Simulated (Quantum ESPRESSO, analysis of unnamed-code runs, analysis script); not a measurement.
**How much does a low cutoff cost N_i in AlN (P6_3mc)? (Quantum ESPRESSO)**

Aim: the levels and formation energies of N_i in AlN (P6_3mc), first at a low plane-wave cutoff, which gives cheap structures, then at a higher one. The model is a cell of 72 host atoms with 1 N put in.

Calculated with Quantum ESPRESSO 7.5; two cutoffs on one cell.

## Step 1: Starting point

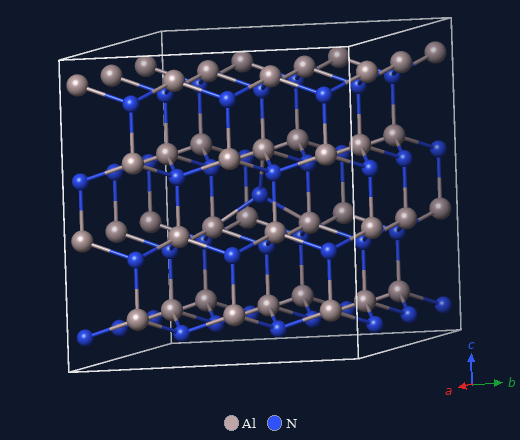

Start, viewed slightly off an axis; aluminium light grey, nitrogen blue. Some periodic images of atoms are drawn too.

The cell holds 73 atoms: 36 Al and 37 N. Its edges and angles: a = 9.345 Å, b = 9.345 Å, c = 9.978 Å, α = 90.0°, β = 90.0°, γ = 120.0°. It derives from AlN (space group P6_3mc). Nearest the centre at fractional (0.768, 0.717, 0.095): N73 at 0.00 Å, N71 at 1.83 Å, Al65 at 1.83 Å, Al62 at 1.83 Å, N60 at 1.83 Å, Al70 at 1.83 Å, N68 at 1.83 Å, N39 at 2.79 Å.

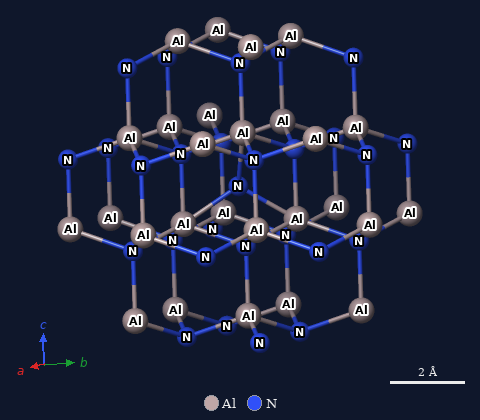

The atoms within 5 Å of the centre.

Coordinates:

```xyz
73
Lattice="9.3450 0.0000 0.0000 -4.6725 8.0930 0.0000 0.0000 0.0000 9.9778" Properties=species:S:1:pos:R:3 pbc="T T T"
Al    1.5575    0.8992    2.4901
Al    0.0000    1.7984    4.9845
N     1.5575    0.8992    4.3946
N     0.0000    1.7984    1.9002
Al    1.5575    0.8992    7.4790
Al    0.0000    1.7984    9.9734
N     1.5575    0.8992    9.3835
N     0.0000    1.7984    6.8891
Al    0.0000    3.5969    2.4901
Al   -1.5575    4.4961    4.9845
N     0.0000    3.5969    4.3946
N    -1.5575    4.4961    1.9002
Al    0.0000    3.5969    7.4790
Al   -1.5575    4.4961    9.9734
N     0.0000    3.5969    9.3835
N    -1.5575    4.4961    6.8891
Al   -1.5575    6.2945    2.4901
Al   -3.1150    7.1938    4.9845
N    -1.5575    6.2945    4.3946
N    -3.1150    7.1938    1.9002
Al   -1.5575    6.2945    7.4790
Al   -3.1150    7.1938    9.9734
N    -1.5575    6.2945    9.3835
N    -3.1150    7.1938    6.8891
Al    4.6725    0.8992    2.4901
Al    3.1150    1.7984    4.9845
N     4.6725    0.8992    4.3946
N     3.1150    1.7984    1.9002
Al    4.6725    0.8992    7.4790
Al    3.1150    1.7984    9.9734
N     4.6725    0.8992    9.3835
N     3.1150    1.7984    6.8891
Al    3.1150    3.5969    2.4901
Al    1.5575    4.4961    4.9845
N     3.1150    3.5969    4.3946
N     1.5575    4.4961    1.9002
Al    3.1150    3.5969    7.4790
Al    1.5575    4.4961    9.9734
N     3.1150    3.5969    9.3835
N     1.5575    4.4961    6.8891
Al    1.5575    6.2945    2.4901
Al    0.0000    7.1938    4.9845
N     1.5575    6.2945    4.3946
N     0.0000    7.1938    1.9002
Al    1.5575    6.2945    7.4790
Al    0.0000    7.1938    9.9734
N     1.5575    6.2945    9.3835
N     0.0000    7.1938    6.8891
Al    7.7875    0.8992    2.4901
Al    6.2300    1.7984    4.9845
N     7.7875    0.8992    4.3946
N     6.2300    1.7984    1.9002
Al    7.7875    0.8992    7.4790
Al    6.2300    1.7984    9.9734
N     7.7875    0.8992    9.3835
N     6.2300    1.7984    6.8891
Al    6.2300    3.5969    2.4901
Al    4.6725    4.4961    4.9845
N     6.2300    3.5969    4.3946
N     4.6725    4.4961    1.9002
Al    6.2300    3.5969    7.4790
Al    4.6725    4.4961    9.9734
N     6.2300    3.5969    9.3835
N     4.6725    4.4961    6.8891
Al    4.6725    6.2945    2.4901
Al    3.1150    7.1938    4.9845
N     4.6725    6.2945    4.3946
N     3.1150    7.1938    1.9002
Al    4.6725    6.2945    7.4790
Al    3.1150    7.1938    9.9734
N     4.6725    6.2945    9.3835
N     3.1150    7.1938    6.8891
N     3.8273    5.8066    0.9479
```

The host's dielectric constants go in as inputs: (4.51, 4.51, 4.73) along x, y and z for the electrons alone, (8.19, 8.19, 9.69) along x, y and z with the ions, from a response run on this crystal (DFPT, PBEsol, ph.x of Quantum ESPRESSO) at that run's own cell.

The cell's shortest repeat is 9.3 Å.

## Step 2: The charge states at 27 Ry

Each charge needs its own total energy at its own relaxed structure. The first state starts from small random displacements of the atoms near the defect, and the others from the structure of a charge already relaxed. A uniform background keeps charged cells neutral.

Method: Quantum ESPRESSO plane-wave DFT, PBEsol, GBRV 1.5 PBEsol potentials. One state in full; the table below says how the others differ.

File pw.in:

```
&CONTROL
  calculation = 'relax'
  prefix = 'pwscf'
  outdir = './tmp'
  pseudo_dir = './pseudo'
  tprnfor = .true.
  disk_io = 'low'
  nstep = 70
  forc_conv_thr = 0.0019
  etot_conv_thr = 0.0001
/
&SYSTEM
  ibrav = 0
  nat = 73
  ntyp = 2
  ecutwfc = 27
  ecutrho = 216
  nbnd = 152
  occupations = 'fixed'
  tot_charge = -3
  nosym = .true.
/
&ELECTRONS
  conv_thr = 7d-08
  electron_maxstep = 100
  mixing_beta = 0.5
/
&IONS
  ion_dynamics = 'bfgs'
/
ATOMIC_SPECIES
Al    26.9815 al_pbesol_v1.uspp.F.UPF
N     14.0070 n_pbesol_v1.2.uspp.F.UPF
CELL_PARAMETERS angstrom
   9.3449669904   -0.0000000009    0.0000000000
  -4.6724836455    8.0929788936    0.0000000000
   0.0000000000    0.0000000000    9.9778323648
ATOMIC_POSITIONS crystal
Al     0.2222222233    0.1111111100    0.2495607640
Al     0.1111111100    0.2222222233    0.4995607640
[... 30 atom lines left out ...]
Al     0.5575339564    0.4407740257    0.2514292171
[... 2 atom lines left out ...]
N      0.4454331587    0.5536512422    0.1860322879
[... 1 atom line left out ...]
Al     0.4447227073    0.5582251337    1.0039702563
N      0.5600228712    0.4429862171    0.9406011575
[... 7 atom lines left out ...]
N      0.5526550472    0.7738330718    0.9366817727
[... 12 atom lines left out ...]
N      0.7822140685    0.5552060944    0.1879131890
[... 1 atom line left out ...]
Al     0.7751656340    0.5543916434    1.0040999929
[... 2 atom lines left out ...]
Al     0.8949958244    0.7816061770    0.2493390087
[... 2 atom lines left out ...]
N      0.7763248066    0.8845055895    0.1939022676
[... 1 atom line left out ...]
Al     0.7751373879    0.8827754938    0.9989508797
N      0.8833740324    0.7773798655    0.9409075266
[... 1 atom line left out ...]
N      0.7645576960    0.7196344364    0.0962978399
K_POINTS crystal
1
0.25 0.25 0.25 1.0
```

File pp_potential.in:

```
&INPUTPP
  prefix = 'pwscf'
  outdir = './tmp'
  filplot = 'potential.dat'
  plot_num = 11
/
&PLOT
  nfile = 1
  filepp(1) = 'potential.dat'
  iflag = 3
  output_format = 6
  fileout = 'potential.cube'
/
```

Started as:

```
OMP_NUM_THREADS=1 mpirun -n 4 pw.x -in pw.in > pw.out
OMP_NUM_THREADS=1 mpirun -n 4 pp.x -in pp_potential.in > pp_potential.out
```

Log:

```text
[shortened: banners, details of potentials and solvers, and blank lines are left out]
     one sub-group per band group will be used
     scalapack distributed-memory algorithm (size of sub-group:  2*  2 procs)
     bravais-lattice index     =            0
     lattice parameter (alat)  =      17.6594  a.u.
     unit-cell volume          =    5092.3587 (a.u.)^3
     number of atoms/cell      =           73
     number of atomic types    =            2
     number of electrons       =       296.00
     number of Kohn-Sham states=          152
     kinetic-energy cutoff     =      27.0000  Ry
     charge density cutoff     =     216.0000  Ry
     scf convergence threshold =      7.0E-08
     mixing beta               =       0.5000
     number of iterations used =            8  plain     mixing
     energy convergence thresh.=      1.0E-04
     force convergence thresh. =      1.9E-03
     Exchange-correlation= SLA  PW   PSX  PSC
                           (   1   4  10   8   0   0   0)
[...]
total energy              =    -987.94696039 Ry
     estimated scf accuracy    <          1.4E-09 Ry
     iteration #  7     ecut=    27.00 Ry     beta= 0.50
[...]
k = 0.2500 0.4330 0.2341 ( 12071 PWs)   bands (ev):
    -7.9634  -7.6622  -7.6222  -7.4520  -7.1950  -7.1693  -6.8063  -6.7250
[...]
highest occupied, lowest unoccupied level (ev):     8.8836   11.9157
!    total energy              =    -987.94696039 Ry
     estimated scf accuracy    <          2.4E-10 Ry
[...]
convergence has been achieved in   7 iterations
     Forces acting on atoms (cartesian axes, Ry/au):
     atom    1 type  1   force =     0.00002391    0.00019546   -0.00040848
[...]
Total force =     0.005244     Total SCF correction =     0.000022
[...]
bfgs converged in  21 scf cycles and  20 bfgs steps
[...]
End of BFGS Geometry Optimization
     Final energy             =    -987.9469603928 Ry
[...]
ATOMIC_POSITIONS (crystal)
Al               0.2224185552        0.1119716706        0.2461680458
[...]
JOB DONE.
```

Run time: 10 min. Hardware: 4 MPI ranks of Arm Neoverse V1, shared host; peak memory 1 GiB.

The runs, on 4 MPI ranks of Arm Neoverse V1, shared host:

```
charge  moment held (μB)                k-points   occupations        outcome  force calls  largest force component (eV/Å)     time
    −3           no spin  one point at (¼, ¼, ¼)         fixed      converged           21                           0.030   10 min
    −1           no spin  one point at (¼, ¼, ¼)         fixed  not converged            -                               -  3.8 min
    −1           no spin  one point at (¼, ¼, ¼)  0.01 eV wide      converged           36                           0.029   16 min
    +1           no spin  one point at (¼, ¼, ¼)         fixed  not converged            -                               -  3.5 min
    +1           no spin  one point at (¼, ¼, ¼)  0.01 eV wide      converged           13                           0.030  6.3 min
    −2                 1  one point at (¼, ¼, ¼)         fixed      converged           13                           0.046   12 min
     0                 1  one point at (¼, ¼, ¼)         fixed      converged           10                           0.039  8.6 min
```

## Step 3: The charge states at 40 Ry

Each charge needs its own total energy at its own relaxed structure. These runs start from structures relaxed at a lower cutoff in the same cell. A uniform background keeps charged cells neutral.

Method: Quantum ESPRESSO plane-wave DFT, PBEsol, GBRV 1.5 PBEsol potentials. One state in full; the table below says how the others differ.

File pw.in:

```
&CONTROL
  calculation = 'relax'
  prefix = 'pwscf'
  outdir = './tmp'
  pseudo_dir = './pseudo'
  tprnfor = .true.
  disk_io = 'low'
  nstep = 70
  forc_conv_thr = 0.00097
  etot_conv_thr = 0.0001
/
&SYSTEM
  ibrav = 0
  nat = 73
  ntyp = 2
  ecutwfc = 40
  ecutrho = 324
  nbnd = 152
  occupations = 'fixed'
  tot_charge = -3
  nosym = .true.
/
&ELECTRONS
  conv_thr = 7d-08
  electron_maxstep = 100
  mixing_beta = 0.5
/
&IONS
  ion_dynamics = 'bfgs'
/
ATOMIC_SPECIES
Al    26.9815 al_pbesol_v1.uspp.F.UPF
N     14.0070 n_pbesol_v1.2.uspp.F.UPF
CELL_PARAMETERS angstrom
   9.3449669907   -0.0000000009    0.0000000000
  -4.6724836458    8.0929788935    0.0000000000
   0.0000000000    0.0000000000    9.9778323650
ATOMIC_POSITIONS crystal
Al     0.2224185552    0.1119716706    0.2461680458
Al     0.1127792966    0.2222236078    0.5062829802
[... 17 atom lines left out ...]
N      0.1088478525    0.8871254034    0.1886940312
[... 12 atom lines left out ...]
Al     0.5670385604    0.4651038154    0.2365830749
[... 4 atom lines left out ...]
Al     0.4643591381    0.5653542472    1.0132520631
[... 2 atom lines left out ...]
Al     0.5665501722    0.7685016801    0.2369551187
[... 5 atom lines left out ...]
N      0.5521980836    0.7836855785    0.9293823357
[... 12 atom lines left out ...]
N      0.7957020486    0.5386734009    0.2070712804
[... 1 atom line left out ...]
Al     0.7706462448    0.5649662537    1.0128244730
[... 2 atom lines left out ...]
Al     0.8690319030    0.7675309721    0.2366781009
[... 2 atom lines left out ...]
N      0.7950622580    0.9225446573    0.2084084022
[... 1 atom line left out ...]
Al     0.7704996069    0.8717020894    1.0130767784
N      0.9005079126    0.7839642488    0.9288786808
[... 1 atom line left out ...]
N      0.6687860039    0.6671560640    0.1099121215
K_POINTS crystal
1
0.25 0.25 0.25 1.0
```

pp_potential.in is that of step 2.

Log:

```text
[shortened: banners, details of potentials and solvers, and blank lines are left out]
[banner, memory and clock lines left out]
     one sub-group per band group will be used
     bravais-lattice index     =            0
     lattice parameter (alat)  =      17.6594  a.u.
     unit-cell volume          =    5092.3587 (a.u.)^3
     number of atoms/cell      =           73
     number of atomic types    =            2
     number of electrons       =       296.00
     number of Kohn-Sham states=          152
     kinetic-energy cutoff     =      40.0000  Ry
     charge density cutoff     =     324.0000  Ry
     scf convergence threshold =      7.0E-08
     mixing beta               =       0.5000
     number of iterations used =            8  plain     mixing
     energy convergence thresh.=      1.0E-04
     force convergence thresh. =      9.7E-04
     Exchange-correlation= SLA  PW   PSX  PSC
                           (   1   4  10   8   0   0   0)
     nstep                     =           70
[...]
iteration #  2     ecut=    40.00 Ry     beta= 0.50
[...]
total energy              =    -988.62470297 Ry
     estimated scf accuracy    <       0.00000008 Ry
     iteration #  4     ecut=    40.00 Ry     beta= 0.50
[...]
k = 0.2500 0.4330 0.2341 ( 21770 PWs)   bands (ev):
    -7.9366  -7.6343  -7.5951  -7.4238  -7.1661  -7.1398  -6.7749  -6.6935
[...]
highest occupied, lowest unoccupied level (ev):     8.8746   11.9166
!    total energy              =    -988.62470298 Ry
     estimated scf accuracy    <       0.00000001 Ry
[...]
convergence has been achieved in   4 iterations
     Forces acting on atoms (cartesian axes, Ry/au):
     atom    1 type  1   force =     0.00005905    0.00022705   -0.00030179
[...]
Total force =     0.004064     Total SCF correction =     0.000157
[...]
bfgs converged in   2 scf cycles and   1 bfgs steps
[...]
End of BFGS Geometry Optimization
     Final energy             =    -988.6247029803 Ry
[...]
ATOMIC_POSITIONS (crystal)
Al               0.2224254516        0.1119841861        0.2461434596
```

The job ended after 95 s (4 MPI ranks; peak memory 1.3 GiB).

The runs, on 4 MPI ranks of Arm Neoverse V1, shared host:

```
charge  moment held (μB)                k-points   occupations    outcome  force calls  largest force component (eV/Å)     time
    −3           no spin  one point at (¼, ¼, ¼)         fixed  converged            2                           0.021     95 s
    −1           no spin  one point at (¼, ¼, ¼)  0.01 eV wide  converged            7                           0.022  4.9 min
    +1           no spin  one point at (¼, ¼, ¼)  0.01 eV wide  converged           10                           0.021  7.5 min
    −2                 1  one point at (¼, ¼, ¼)         fixed  converged            3                           0.018  4.6 min
     0                 1  one point at (¼, ¼, ¼)         fixed  converged            6                           0.023  7.9 min
```

## Step 4: Corrections

A charged cell interacts with its periodic copies and the background. The energy of a point charge, screened by the host's static dielectric constant, removes the leading part. The potential at far atoms (Gaussian weight of 0.7 Å), less the host's and less the model's, gives a shift, which enters times the charge. Each cutoff has its own host run, band edges and elemental references.

The cutoff of 27 Ry, by state, in eV:

```
charge  moment (μB)  energy over the host, electrons at the valence top  point-charge term  shift at far sites  its spread  correction
    −3            0                                            -259.884              2.348               0.159       0.086       1.872
    −1            0                                            -266.419              0.261               0.085       0.073       0.175
    +1            0                                            -269.385              0.261               0.024       0.094       0.285
    −2            1                                            -262.067              1.044               0.135       0.070       0.775
     0            1                                            -268.231              0.000               0.058       0.073       0.000
```

The cutoff of 40 Ry, by state, in eV:

```
charge  moment (μB)  energy over the host, electrons at the valence top  point-charge term  shift at far sites  its spread  correction
    −3            0                                            -260.074              2.348               0.159       0.086       1.872
    −1            0                                            -266.653              0.261               0.087       0.073       0.174
    +1            0                                            -269.625              0.261               0.024       0.094       0.285
    −2            1                                            -262.270              1.044               0.133       0.070       0.777
     0            1                                            -268.457              0.000               0.061       0.075       0.000
```

## Step 5: Side by side

Gap and levels in eV, each from its own valence top; in brackets without the correction:

```
cutoff    gap         (+1/0)         (0/−1)        (−1/−2)        (−2/−3)
 27 Ry  4.038  0.869 (1.154)  1.988 (1.812)  4.951 (4.352)  3.281 (2.183)
 40 Ry  4.075  0.883 (1.168)  1.978 (1.804)  4.986 (4.383)  3.291 (2.197)
```

Formation energies in eV, Fermi level at the valence top, the exchanged atoms taken from or given to their elements:

```
charge   27 Ry   40 Ry  difference
    +1   3.935   3.962       0.027
     0   4.804   4.844       0.040
    −1   6.791   6.823       0.032
    −2  11.742  11.809       0.067
    −3  15.023  15.100       0.077
```

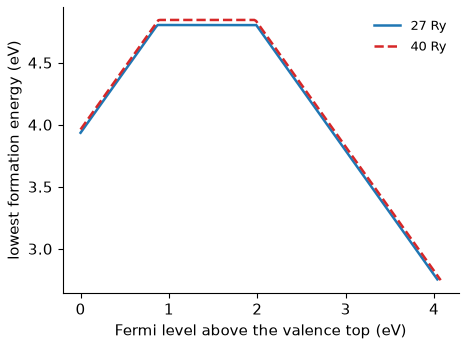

Lowest formation energy against the Fermi level, by cutoff.

## Step 6: Summary of results

```yaml
difference_in_the_gap: 0.037 eV
largest_difference_in_a_level: 0.035 eV
largest_difference_in_a_formation_energy: 0.077 eV
```

In words: The corrected levels differ by at most 0.035 eV, at (−1/−2), the gaps by 0.037 eV and the formation energies by 0.077 eV. The cutoff of 27 Ry gives (+1/0) at 0.87 and (0/−1) at 1.99 eV above the valence top, in a gap of 4.04 eV (charges −3 to +1 were run). The cutoff of 40 Ry gives (+1/0) at 0.88 and (0/−1) at 1.98 eV above the valence top, in a gap of 4.08 eV (charges −3 to +1 were run). From the first structures the second relaxations gained at most 0.003 eV. The remarks that follow take the numbers of the cutoff of 40 Ry. Of the steps between neighbouring charges, (−1/−2) (4.99 eV) lies outside the gap. Where such a step puts a carrier into a host band, it costs more at these k-points than at the band edge (no band-filling term is applied), and its value means little; where the carrier stays bound, the too small gap or a large relaxation puts the step outside. The step into charge −2 lies higher than the step out of it, so by these energies that charge is never the lowest (negative-U order). At this k-point the host supercell misses the unit cell's energy on a dense mesh by 0.016 eV an atom, so the levels may move on a mesh. The largest move off an ideal site is 0.8 Å at charge −2 and 1.1 Å at 0; each charge was relaxed from one start, so a lower structure may have been missed. At charge +1 filled and empty levels lie within 0.3 eV and only the state without spin was run, so a spin-aligned state could be lower. The added atom ends up to 1.1 Å from its starting site, where the model charge stands; other sites weren't tried, so a charge may sit in a place that isn't its lowest. The potential shift scatters over the far sites; times the charge that is up to 0.26 eV, a measure of how far the corrections hold. The elemental reference is the N2 molecule, taken at 0 K, with no correction of the binding and no zero-point energy. Core time for the states listed: 4 h with the cutoff of 27 Ry, the first from displaced ideal sites and the others chained to it, 1.8 h with the cutoff of 40 Ry from relaxed ones, on shared hosts. Two cutoffs alone don't show that the higher one is converged. What this leaves open: one k-point off the zone centre stands for the whole zone; PBEsol makes the gap too small and tends to spread out bound carriers.

[Logs are printed without paths, hosts, clocks, repeated set-up lines and the standing remarks that a program may print on its own settings, such as how far it seeks lower states.]

[Hosts, paths, dates, database ids (printed as entryN), source tags and the programs' standing remarks are cut or masked in the printed files.]

[Where a table of states has a column of steps, it counts the stored structures, which are thinned; the runs took as many ionic steps or more.]

[For some hosts the program warned that the k-mesh of the response run may be too coarse for force constants and the static dielectric constant; such warnings are not shown here.]
